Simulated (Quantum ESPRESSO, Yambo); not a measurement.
# Gap slopes of MoS2 (P6_3/mmc) from G0W0 (hydrostatic strain), part 2 of 2

Aim: the gap of MoS2 (P6_3/mmc) under hydrostatic strain, by PBE and G0W0.

Quantum ESPRESSO 7.5 and Yambo 5.3.0; PBE and many-body steps on it, plane waves. Known limits of the many-body steps: not at the basis limit; no spin-orbit coupling; coarse k mesh.

So far. Step 6 (G0W0, strain -1 %): The gap on the mesh goes from 0.86 eV to 1.25 eV, a correction of +0.39 eV.

The database entry behind the starting cell differs from later determinations by our own check (about 0.3 % long), so it need not match the best structure at ambient conditions.

### 7. G0W0, strain +1 %

Level of this step: G0W0 on PBE, plane waves, norm-conserving pseudopotentials (Yambo).

The cell differs from the one that the last finished run ended in (a 3.137 → 3.201 Å, b 3.137 → 3.201 Å, c 12.201 → 12.447 Å).

The input, gw3.in:

```
HF_and_locXC
gw0
dyson
ppa
em1d
rim_cut
RandQpts= 1000000
RandGvec= 1 RL
EXXRLvcs= 72 Ry
VXCRLvcs= 288 Ry
Chimod= "HARTREE"
% BndsRnXp
 1 | 269 |
%
NGsBlkXp= 585 RL
% LongDrXp
 1 | 1 | 1 |
%
% GbndRnge
 1 | 269 |
%
DysSolver= "n"
ExtendOut
PPAPntXp= 27.21138 eV
% QPkrange
 1 | 1 | 25 | 28 |
 9 | 9 | 25 | 28 |
 13 | 13 | 25 | 28 |
%
```

Launch:

```sh
OMP_NUM_THREADS=2 mpirun -n 4 yambo -F gw3.in -J gw3 -C gw3 > gw3.log
```

The log of the run:

```text
 Yambo, version 5.3.0

 [02] CORE Variables Setup
 =========================

  [... cell, symmetries and grids as in the set-up ...]

  [02.05] Energies & Occupations
  ==============================

  [X] === General ===
  [X] Electronic Temperature                        :  0.000000  0.000000 [eV K]
  [X] Bosonic    Temperature                        :  0.000000  0.000000 [eV K]
  [X] Finite Temperature mode                       : no
  [X] El. density                                   :  0.47088E+24 [cm-3]
[...]
QP @ state[ 2 ] b range                          :  25  28
   QP @ state[ 3 ] K range                          :  13  13
   QP @ state[ 3 ] b range                          :  25  28
   GF energies kind                                 : Perdew, Burke & Ernzerhof(X)+Perdew, Burke & Ernzerhof(C)
   GF WF`s kind                                     : Perdew, Burke & Ernzerhof(X)+Perdew, Burke & Ernzerhof(C)
   Xs energies kind                                 : Perdew, Burke & Ernzerhof(X)+Perdew, Burke & Ernzerhof(C)
   Xs WF`s kind                                     : Perdew, Burke & Ernzerhof(X)+Perdew, Burke & Ernzerhof(C)

 [11] Game Over & Game summary
```

Numbers from this step:

* G0W0 gap on the points computed: 1.291 eV
* starting gap on the mesh: 0.9085 eV
* k of the valence top: 0, 0, 0
* k of the conduction bottom: 0.1667, 0.1667, 0
* least direct G0W0 gap on the computed points: 2.126 eV

The gap on the mesh goes from 0.91 eV to 1.29 eV, a correction of +0.38 eV.

Again on this cell's own states.

### 8. G0W0, strain -2 %

The cell differs from the one that the last finished run ended in (a 3.201 → 3.106 Å, b 3.201 → 3.106 Å, c 12.447 → 12.078 Å).

gw4.in is the same as gw3.in of step 7.

Launch:

```sh
OMP_NUM_THREADS=2 mpirun -n 4 yambo -F gw4.in -J gw4 -C gw4 > gw4.log
```

The log of the run:

```text
 Yambo, version 5.3.0

 [02] CORE Variables Setup
 =========================

  [... cell, symmetries and grids as in the set-up ...]

  [02.05] Energies & Occupations
  ==============================

  [X] === General ===
  [X] Electronic Temperature                        :  0.000000  0.000000 [eV K]
  [X] Bosonic    Temperature                        :  0.000000  0.000000 [eV K]
  [X] Finite Temperature mode                       : no
  [X] El. density                                   :  0.51546E+24 [cm-3]
[...]
QP @ state[ 2 ] b range                          :  25  28
   QP @ state[ 3 ] K range                          :  13  13
   QP @ state[ 3 ] b range                          :  25  28
   GF energies kind                                 : Perdew, Burke & Ernzerhof(X)+Perdew, Burke & Ernzerhof(C)
   GF WF`s kind                                     : Perdew, Burke & Ernzerhof(X)+Perdew, Burke & Ernzerhof(C)
   Xs energies kind                                 : Perdew, Burke & Ernzerhof(X)+Perdew, Burke & Ernzerhof(C)
   Xs WF`s kind                                     : Perdew, Burke & Ernzerhof(X)+Perdew, Burke & Ernzerhof(C)

 [11] Game Over & Game summary
```

Numbers from this step:

```
G0W0 gap on the points computed              : 1.229 eV
starting gap on the mesh                     : 0.8360 eV
k of the valence top                         : 0, 0, 0
k of the conduction bottom                   : 0.1667, 0.1667, 0
least direct G0W0 gap on the computed points : 2.340 eV
```

The gap on the mesh goes from 0.84 eV to 1.23 eV, a correction of +0.39 eV.

Again on this cell's own states.

### 9. The series

One mesh (6×6×2), Godby-Needs plasmon pole, 269 bands in every cell; hydrostatic strain per length. Fractional positions are the same in all cells, though this structure has free coordinates, so these are clamped-ion slopes.

| strain (%) | PBE gap (eV) | G0W0 gap (eV) | least direct G0W0 gap (eV) | G0W0 edges |
| --- | --- | --- | --- | --- |
| -2 | 0.836 | 1.229 | 2.340 | Γ to (0.167, 0.167, 0.000) |
| -1 | 0.865 | 1.255 | 2.267 | Γ to (0.167, 0.167, 0.000) |
| +0 | 0.889 | 1.275 | 2.195 | Γ to (0.167, 0.167, 0.000) |
| +1 | 0.909 | 1.291 | 2.126 | Γ to (0.167, 0.167, 0.000) |

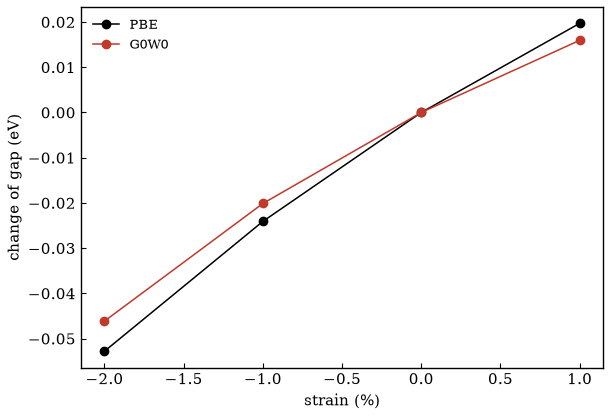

The change of gap against strain.

### 10. Outcome

| Property | Result |
| --- | --- |
| slope under compression | +26 (PBE) and +23 (G0W0) meV per % |
| slope under tension | +20 (PBE) and +16 (G0W0) meV per % |
| ions | clamped: fractional positions held |
| GW settings, unstrained cell | 6×6×2 mesh, 269 bands |
| known limits | not at the basis limit; no spin-orbit coupling; coarse k mesh |

What this shows: On the side of compression the slopes of gap against strain are +26 (PBE) and +23 (G0W0) meV per %. On the side of tension the slopes of gap against strain are +20 (PBE) and +16 (G0W0) meV per %. One line through all points gives volume deformation potentials of 0.81 eV (PBE) and 0.69 eV (G0W0). Gaps are read on the mesh, so a valley between its points is missed. Bands and cutoff are finite, so the gap is not at the basis limit. The miss can reach some tenths of an eV and take either sign; the mesh is an error of its own. In the G0W0 run levels were corrected at 3 k points alone, so a gap called «on the mesh» is the least over those, and an edge elsewhere would be missed. The 6×6×2 mesh is coarse for this cell, which bears on the long-range parts of exchange and screening. The many-body steps are scalar-relativistic: spin-orbit coupling is not in them.

[Paths, hosts, dates, memory and timing lines, banners, echoed tables and standing remarks are left out of the program output.]

[Logs are printed without paths, hosts, clocks, repeated set-up lines and the standing remarks that a program may print on its own settings, such as how far it seeks lower states.]

[Runs of the session that timed out or met a known fault of the program may be left out.]

[Hosts, paths, dates, database ids (printed as entryN), source tags and the programs' standing remarks are cut or masked in the printed files.]
